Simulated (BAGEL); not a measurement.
# N2O (nitrous oxide) at HF/3-21G (density fitting with qzvpp-jkfit)

What is the energy change on altering one bond length of N2O (nitrous oxide) at HF/3-21G (density fitting with qzvpp-jkfit)? 

The results are computed with BAGEL 1.2.2.

**The experiment to reproduce.**

NIST CCCBDB quotes, for the gas: dipole moment 0.17 D.

The results are compared with them further down.

## 1. The system as given

The species is N2O (3 atoms), meant as a singlet with charge 0. SMILES: `N#[N+][O-]`. The shape is that of a PBE0-D4/def2-TZVP optimisation.

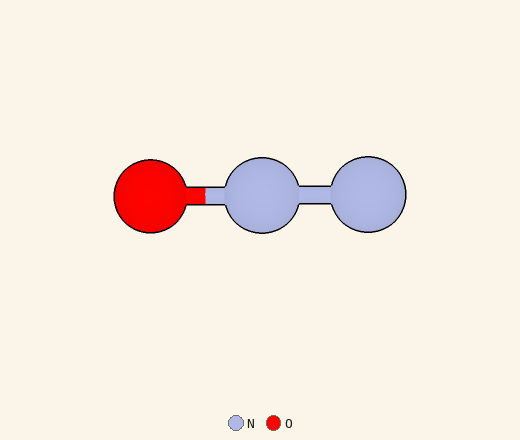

Viewed from a chosen angle; nitrogen light blue, oxygen red.

## 2. A single-point energy at HF/3-21G (density fitting with qzvpp-jkfit)

input.json

```json
{ "bagel": [

{
  "title": "molecule",
  "basis": "3-21g",
  "df_basis": "qzvpp-jkfit",
  "angstrom": "true",
  "geometry": [
    { "atom": "N", "xyz": [   -0.511700,    1.001300,   -0.167900 ] },
    { "atom": "N", "xyz": [   -0.008400,    0.016500,   -0.002800 ] },
    { "atom": "O", "xyz": [    0.520100,   -1.017800,    0.170700 ] }
  ]
},
{
  "title": "hf"
},
{
  "title": "print",
  "file": "orbitals.molden",
  "orbitals": "true"
}

]}
```

Started as:

```
BAGEL_NUM_THREADS=1 BAGEL input.json > input.out
```

Standard output:

```text
* using 1 threads per process

  ===============================================================
  ===============================================================

  *** Geometry ***

  { "atom" : "N", "xyz" : [     -0.966973,      1.892183,     -0.317285 ] },
  { "atom" : "N", "xyz" : [     -0.015874,      0.031180,     -0.005291 ] },
  { "atom" : "O", "xyz" : [      0.982847,     -1.923363,      0.322576 ] },

  Number of auxiliary basis functions:      231

  Since a DF basis is specified, we compute 2- and 3-index integrals:
    o Being stored without compression. Storage requirement is 0.001 GB

  Number of basis functions:       27
  Number of electrons      :       22

    * METHOD: MOLECULE                             0.04

  *** RHF ***

  === Nuclear Repulsion ===
    61.3478617300

      * DIIS with orbital gradients will be used.

  === RHF iteration (3-21g) ===
      0       -182.51508426          0.04204039           0.00
      1       -182.55745350          0.03238571           0.00
      2       -182.59885737          0.00271594           0.00
      3       -182.59942841          0.00288937           0.00
      4       -182.59989583          0.00051072           0.00
      5       -182.59993312          0.00013085           0.00
      6       -182.59993491          0.00001406           0.00
      7       -182.59993493          0.00000440           0.00
      8       -182.59993493          0.00000205           0.00
      9       -182.59993493          0.00000075           0.00
     10       -182.59993493          0.00000021           0.00
     11       -182.59993493          0.00000018           0.00
     12       -182.59993493          0.00000002           0.00
     13       -182.59993493          0.00000000           0.00
    * SCF iteration converged.

    * Permanent dipole moment:
           (    0.133978,    -0.262243,     0.044012) a.u.

    * METHOD: HF                                   0.08

    * METHOD: PRINT                                0.00

  ===============================================================
```

Wall time 0.24 s (1 thread of Arm Neoverse V1, shared host).

## 3. The distorted shape, same level

input.json

```json
{ "bagel" : [

{
  "title" : "molecule",
  "basis" : "3-21g",
  "df_basis" : "qzvpp-jkfit",
  "angstrom" : true,
  "geometry" : [
    { "atom" : "N", "xyz" : [   -1.145919,    2.242498,   -0.376106 ] },
    { "atom" : "N", "xyz" : [   -0.642619,    1.257698,   -0.211006 ] },
    { "atom" : "O", "xyz" : [    0.520100,   -1.017800,    0.170700 ] }
  ]
},
{ "title" : "hf" },
{ "title" : "print", "file" : "orbitals.molden", "orbitals" : true }

]}
```

Started as:

```
BAGEL_NUM_THREADS=1 BAGEL input.json > input.out
```

Standard output:

```text
* using 1 threads per process

  ===============================================================
  ===============================================================

  *** Geometry ***

  { "atom" : "N", "xyz" : [     -2.165473,      4.237707,     -0.710737 ] },
  { "atom" : "N", "xyz" : [     -1.214374,      2.376705,     -0.398744 ] },
  { "atom" : "O", "xyz" : [      0.982847,     -1.923363,      0.322576 ] },

  Number of auxiliary basis functions:      231

  Since a DF basis is specified, we compute 2- and 3-index integrals:
    o Being stored without compression. Storage requirement is 0.001 GB

  Number of basis functions:       27
  Number of electrons      :       22

    * METHOD: MOLECULE                             0.04

  *** RHF ***

  === Nuclear Repulsion ===
    42.6631025174

      * DIIS with orbital gradients will be used.

  === RHF iteration (3-21g) ===
      0       -182.40419496          0.03824582           0.00
      1       -182.54996189          0.01307484           0.00
      2       -182.56741840          0.00351517           0.00
      3       -182.56874014          0.00181447           0.00
      4       -182.56890038          0.00041513           0.00
      5       -182.56891717          0.00004845           0.00
      6       -182.56891741          0.00000878           0.00
      7       -182.56891742          0.00000278           0.00
      8       -182.56891742          0.00000087           0.00
      9       -182.56891742          0.00000023           0.00
     10       -182.56891742          0.00000011           0.00
     11       -182.56891742          0.00000002           0.00
     12       -182.56891742          0.00000001           0.00
     13       -182.56891742          0.00000001           0.00
    * SCF iteration converged.

    * Permanent dipole moment:
           (    0.049966,    -0.097781,     0.016399) a.u.

    * METHOD: HF                                   0.08

    * METHOD: PRINT                                0.00

  ===============================================================
```

Run time: 0.24 s. Hardware: 1 thread of Arm Neoverse V1, shared host.

## 4. What came out

At HF/3-21G (density fitting with qzvpp-jkfit):

| quantity | value |
| --- | --- |
| first shape: total energy | -182.59993 Eh |
| first shape: dipole moment | 0.76 D |
| first shape: HOMO energy | -12.82 eV |
| first shape: LUMO energy | 4.25 eV |
| first shape: HOMO–LUMO gap | 17.06 eV |
| distorted shape: total energy | -182.56892 Eh |
| distorted shape: dipole moment | 0.28 D |
| distorted shape: HOMO energy | -14.61 eV |
| distorted shape: LUMO energy | 1.59 eV |
| distorted shape: HOMO–LUMO gap | 16.20 eV |
| energy change with the N2–O3 bond stretched from 1.174 to 2.584 Å | 0.844 eV |

**Reading.** With the N2–O3 bond stretched from 1.174 to 2.584 Å the energy rises by 0.84 eV (81.4 kJ/mol). The first shape isn't relaxed at this level, so the change isn't measured from a minimum. A restricted reference can't describe the breaking bond well at this length. Experiment gives 0.17 D for the dipole moment (NIST CCCBDB), so the computed value is 0.59 D (345 %) too high.
